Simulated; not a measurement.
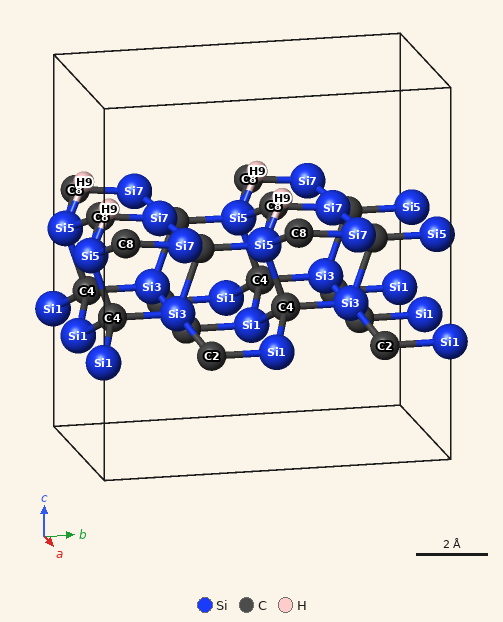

**Figure 1.** The starting structure (ball-and-stick view of the 2 × 2 repeat of the cell, with the vacuum cut short, seen slightly off an axis; atoms are numbered from 1 in the order of the input). An atom can appear more than once, as a periodic image.

## Geometry relaxation, with input and output: C₄HSi₄ (part 1 of 4)

System: C₄HSi₄ (slab, 9 atoms in the cell).
Method: DFT PBE, scalar-relativistic, plane waves, PAW, PAW set soft_1, spin-polarised.

The structure derives from an entry of the Crystallography Open Database. The input holds or restrains some coordinates. Forces given for the steps count only the free coordinates. Figures and captions count atoms from 1; the log counts them from 0 in places.

The input:
```yaml
crystal:
  lattice:
    - [3.0920147307, 0.0, 0.0]
    - [0.0, 5.073820934, 0.0]
    - [0.0, 0.0, 18.9686857191]
  atoms:
    - { symbol: Si, position: [0.0, 0.9954360513, 0.2108738612] }
    - { symbol: C, position: [0.0, 0.6195639487, 0.2108738612] }
    - { symbol: Si, position: [0.5, 0.4954360513, 0.2579297186] }
    - { symbol: C, position: [0.5, 0.1195639487, 0.2579297186] }
    - { symbol: Si, position: [0.5, 0.9936728499, 0.3565277206] }
    - { symbol: C, position: [0.5, 0.6250367811, 0.356900539] }
    - { symbol: Si, position: [0.0, 0.4650509319, 0.3853429995] }
    - { symbol: C, position: [0.0, 0.1238202602, 0.393737649] }
    - { symbol: H, position: [0.3333333333, 0.1238202602, 0.4196643865], spin: 1.0 }
basis:
  ecutwfc: 420
kpoints:
  mp_grid: { grid: [9, 5, 1] }
hamiltonian:
  xc: pbe
  pseudopotentials: { kind: paw, paw: { folder: soft_1 } }
scf:
  occupations: { method: gaussian, width: 0.05 }
output:
  forces: true
  eigenvalues: true
  populations: true
magnetization:
  spin_polarized: true
relax:
  adjacent_minimum: "off"
  f_tol: 0.025
  max_steps: 16
  constraints: [{ sites: [0, 1, 2, 3, 4, 5, 6, 7] }, { sites: [8], fix: xy }]
efield:
  axis: 3
  dipole_correction: true
  ramp_width: 0.04
```

Machine: 2 threads of AMD EPYC (Zen 5), 32 GiB of memory available, shared host.

Command:
```bash
dft run input.yaml --threads 2 --pin off --max-ram 6144MiB --backend cpu --events-out ev --progress --plain --runs-dir out
```

The program's output:
```
Engine: dft, x86_64-unknown-linux-gnu
Pseudopotentials: kind: paw
Pseudopotential: Si, paw, valence charge 4, recommended cutoff 420 eV (normal), [file]
Pseudopotential: C, paw, valence charge 4, recommended cutoff 420 eV (normal), [file]
Pseudopotential: H, paw, valence charge 1, recommended cutoff 420 eV (normal), [file]
Functional definition: PBE
  parameter kappa = 0.804
  parameter beta = 0.06672455060314922
  exchange = pbe_x(kappa = kappa, mu = beta*pi^2/3)
  correlation = pbe_c(beta = beta)
Crystal: 9 atoms, lattice volume = 297.587 Å³
Basis set: ecut = 420 eV, 5805 PW (Γ), exchange–correlation on 48×72×256 points (8 copies of the dense FFT grid, shifted against one another)
Bands: 26, of which v1, the nominal top of the filled ones, is band 17 counted from 1 (16 counted from 0)
Symmetry: 1 space group operations
k-points: 23 of 45 (time reversal used)
Non-local potential: Si, projectors of the file, l = 0: 2, l = 1: 2, l = 2: 1
Non-local potential: C, projectors of the file, l = 0: 2, l = 1: 2, l = 2: 1
Non-local potential: H, projectors of the file, l = 0: 2, l = 1: 1
PAW form: soft (Blöchl's): semilocal exchange-correlation on the pseudo side does not see the compensation charge
PAW one-centre angular grid: Si, 110 points (default); XC on 64 Gauss nodes
PAW one-centre angular grid: C, 110 points (default); XC on 64 Gauss nodes
PAW one-centre angular grid: H, 110 points (default); XC on 64 Gauss nodes
Initial density: superposition of atomic densities (neutral atoms: chi_scale 0, normalization atom)
Starting moments: Σ|m| = 1 μB on 1 of 9 sites
Initial wavefunctions: pseudopotential atomic-orbital guess
Functional: x = pbe(κ = 0.804, μ = 0.2195149727645171), c = pbe(β = 0.06672455060314922)
```

The PBE relaxation behind this (9 atoms in its input) took 63 s (wall time) on 2 threads of AMD EPYC 9R45 (Zen 5). The machine was shared with other jobs. The program was a development build.
